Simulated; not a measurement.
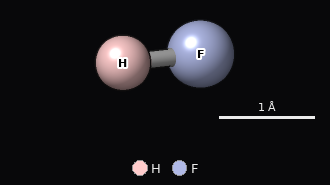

*The starting structure (ball-and-stick view, seen at a tilt).*

Bond lengths as drawn: F–H 0.94 Å.

## Geometry relaxation of HF

The run: geometry relaxation of HF. Method and program: RKS PBE0-D4/def2-TZVP.

Figures and captions count atoms from 1; the log counts them from 0 in places.

## Input
```yaml
crystal:
  periodic: [false, false, false]
  atoms:
    - {symbol: H, position_ang: [0.996203, 1.700039, 0.595348]}
    - {symbol: F, position_ang: [0.858569, 2.252412, 1.346368]}
basis:
  gaussian: {orbitals: def2-TZVP}
hamiltonian: {xc: pbe0, dispersion: d4}
relax: {f_tol: 0.005, max_steps: 200}
```

Machine: 4 threads of Arm Neoverse V1, 23 GiB of memory available, shared host.

Launch command:
```bash
dft run in.yaml --threads 4 --pin off --events-out ev --progress --plain --max-ram 9574MiB
```

## The program's output
```
Functional definition: PBE0
  name "PBE0"
  cite "Adamo & Barone, J. Chem. Phys. 110, 6158 (1999) doi:10.1063/1.478522"
  cite "Perdew, Burke & Ernzerhof, Phys. Rev. Lett. 77, 3865 (1996) doi:10.1103/PhysRevLett.77.3865"
  parent pbe
  parameter a = 0.25
  parameter kappa = 0.804
  parameter beta = 0.06672455060314922
  exchange = (1 - a)*pbe_x(kappa = kappa, mu = beta*pi^2/3) + a*exact_x
  correlation = pbe_c(beta = beta)
200 factors; their error is unknown
mean field evaluation 1: about -2730.4044 eV, gradient 3.1e1 eV
mean field evaluation 2: about -2729.0598 eV, gradient 4.6e1 eV
mean field evaluation 4: about -2731.7747 eV, gradient 1.3e-1 eV
mean field evaluation 8: about -2731.7873 eV, gradient 1.1e-2 eV
mean field -2731.78734282 eV, -100.3913331768 hartree, gradient 6.8e-6 eV, S^2 0.000000; 0 other end points of the search recorded, 0 dependent functions left out
the calculation of the forces begins
reference -2731.78735158 eV, -100.3913334987 hartree; 5, 5 occupied and 32, 32 virtual orbitals, 200 factors
relax step   1: F+E_penalty+E_count = -2731.78886343 eV  Δ(F+E_penalty+E_count) = +0.000e0 eV  max|allowed force component| = 9.971e-1 eV/Å  Δτ_max = 0.0000 Å  (21 SCF iters, accepted)
these checks for a lower state are left out or cut short: starts, cluster_reference, orbital_swaps, neighbouring_geometries, increment
200 factors; their error is unknown
mean field evaluation 16: about -2731.7883 eV, gradient 3.3e-3 eV
mean field -2731.80100756 eV, -100.3918353465 hartree, gradient 2.4e-5 eV, S^2 0.000000; 0 other end points of the search recorded, 0 dependent functions left out
the calculation of the forces begins
reference -2731.80101606 eV, -100.3918356591 hartree; 5, 5 occupied and 32, 32 virtual orbitals, 200 factors
relax step   2: F+E_penalty+E_count = -2731.80252242 eV  Δ(F+E_penalty+E_count) = -1.366e-2 eV  max|allowed force component| = 2.281e-1 eV/Å  Δτ_max = 0.0088 Å  (25 SCF iters, accepted)
these checks for a lower state are left out or cut short: starts, cluster_reference, orbital_swaps, neighbouring_geometries, increment
200 factors; their error is unknown
mean field -2731.80169760 eV, -100.3918607050 hartree, gradient 2.5e-5 eV, S^2 0.000000; 0 other end points of the search recorded, 0 dependent functions left out
the calculation of the forces begins
reference -2731.80170603 eV, -100.3918610149 hartree; 5, 5 occupied and 32, 32 virtual orbitals, 200 factors
relax step   3: F+E_penalty+E_count = -2731.80321080 eV  Δ(F+E_penalty+E_count) = -6.884e-4 eV  max|allowed force component| = 1.379e-2 eV/Å  Δτ_max = 0.0025 Å  (25 SCF iters, accepted)
these checks for a lower state are left out or cut short: starts, cluster_reference, orbital_swaps, neighbouring_geometries, increment
200 factors; their error is unknown
mean field evaluation 32: about -2731.7890 eV, gradient 2.0e-5 eV
mean field -2731.80169949 eV, -100.3918607745 hartree, gradient 2.5e-5 eV, S^2 0.000000; 0 other end points of the search recorded, 0 dependent functions left out
the calculation of the forces begins
reference -2731.80170793 eV, -100.3918610846 hartree; 5, 5 occupied and 32, 32 virtual orbitals, 200 factors
relax step   4: F+E_penalty+E_count = -2731.80321282 eV  Δ(F+E_penalty+E_count) = -2.023e-6 eV  max|allowed force component| = 5.829e-3 eV/Å  Δτ_max = 0.0002 Å  (25 SCF iters, accepted)
these checks for a lower state are left out or cut short: starts, cluster_reference, orbital_swaps, neighbouring_geometries, increment
200 factors; their error is unknown
mean field -2731.80169997 eV, -100.3918607921 hartree, gradient 2.5e-5 eV, S^2 0.000000; 0 other end points of the search recorded, 0 dependent functions left out
the calculation of the forces begins
reference -2731.80170840 eV, -100.3918611022 hartree; 5, 5 occupied and 32, 32 virtual orbitals, 200 factors
relax step   5: F+E_penalty+E_count = -2731.80321326 eV  Δ(F+E_penalty+E_count) = -4.408e-7 eV  max|allowed force component| = 3.010e-6 eV/Å  Δτ_max = 0.0001 Å  (25 SCF iters, accepted)
200 factors; their error is unknown
mean field evaluation 64: about -2731.8017 eV, gradient 1.7e-4 eV
```

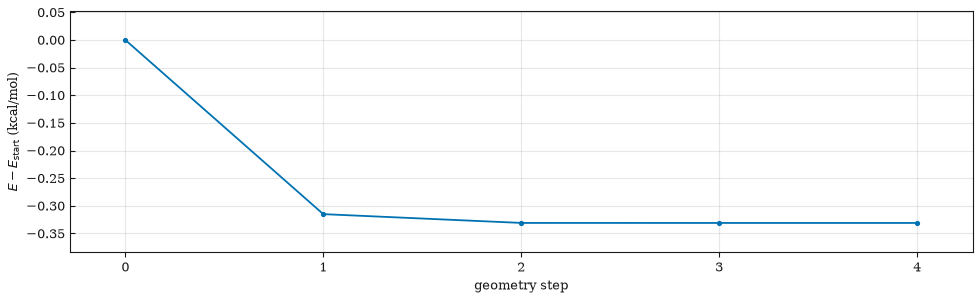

*Progress of the relaxation, step by step (the first geometry is step 0 here and step 1 in the log).*

The largest moves after the best rigid fit, 0.011 Å, are those of H1 and F2. Largest moves by element: H 0.011 Å, F 0.011 Å. Among the contacts that change: H1–F2 0.942 → 0.920 Å. Over 4 geometry steps the energy falls by 0.33 kcal/mol. The largest force component goes from 1 to under 0.0001 eV/Å. (Atoms are counted from 1 in the order of the input.)

```
mean field -2731.80169997 eV, -100.3918607921 hartree, gradient 2.5e-5 eV, S^2 0.000000; 1 other end points of the search recorded, 0 dependent functions left out
the calculation of the forces begins
reference -2731.80170840 eV, -100.3918611022 hartree; 5, 5 occupied and 32, 32 virtual orbitals, 200 factors
Total energy: -2731.80322170 eV, -100.3919167147 hartree
Atom 0 at     0.994572     1.706584     0.604247 Å, force    -0.000001     0.000002     0.000003 eV/Å
Atom 1 at     0.860200     2.245867     1.337469 Å, force     0.000001    -0.000002    -0.000003 eV/Å
Dipole moment:     0.058540    -0.234941    -0.319431 e Å
```

## Trajectory as extended XYZ (Å, eV, eV/Å), 5 frames, from step=1 to step=5
```
2
Properties=species:S:1:pos:R:3:forces:R:3 step=1 energy=-2731.78886
H     0.9962    1.7000    0.5953   -0.1827   0.7333   0.9971
F     0.8586    2.2524    1.3464    0.1827  -0.7333  -0.9971
2
Properties=species:S:1:pos:R:3:forces:R:3 step=2 energy=-2731.80252
H     0.9949    1.7052    0.6023   -0.0418   0.1678   0.2281
F     0.8598    2.2473    1.3394    0.0418  -0.1678  -0.2281
2
Properties=species:S:1:pos:R:3:forces:R:3 step=3 energy=-2731.80321
H     0.9946    1.7067    0.6044    0.0025  -0.0101  -0.0138
F     0.8602    2.2458    1.3374   -0.0025   0.0101   0.0138
2
Properties=species:S:1:pos:R:3:forces:R:3 step=4 energy=-2731.80321
H     0.9946    1.7065    0.6042   -0.0011   0.0043   0.0058
F     0.8602    2.2459    1.3375    0.0011  -0.0043  -0.0058
2
Properties=species:S:1:pos:R:3:forces:R:3 step=5 energy=-2731.80321
H     0.9946    1.7066    0.6042    0.0000   0.0000   0.0000
F     0.8602    2.2459    1.3375    0.0000   0.0000   0.0000
```

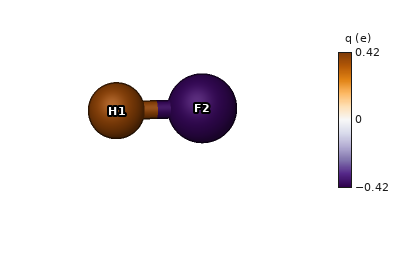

*Mulliken charges, as the colour of each atom (ball-and-stick view, seen at a tilt; atoms are numbered from 1 in the order of the input).*

By element: H +0.40 and F −0.40 e.

## Results in brief

- outcome: converged
- total energy: −2731.8032 eV
- mean-field energy: −2731.8017 eV
- dispersion energy: −0.0015 eV
- SCF solution under orbital rotations: stable
- largest force (length of the vector) at the end: under 0.001 eV/Å
- dipole moment: 1.93 D
- wall time: 0.6 s (CPU time 1.6 s)
- peak memory: 0.5 GiB
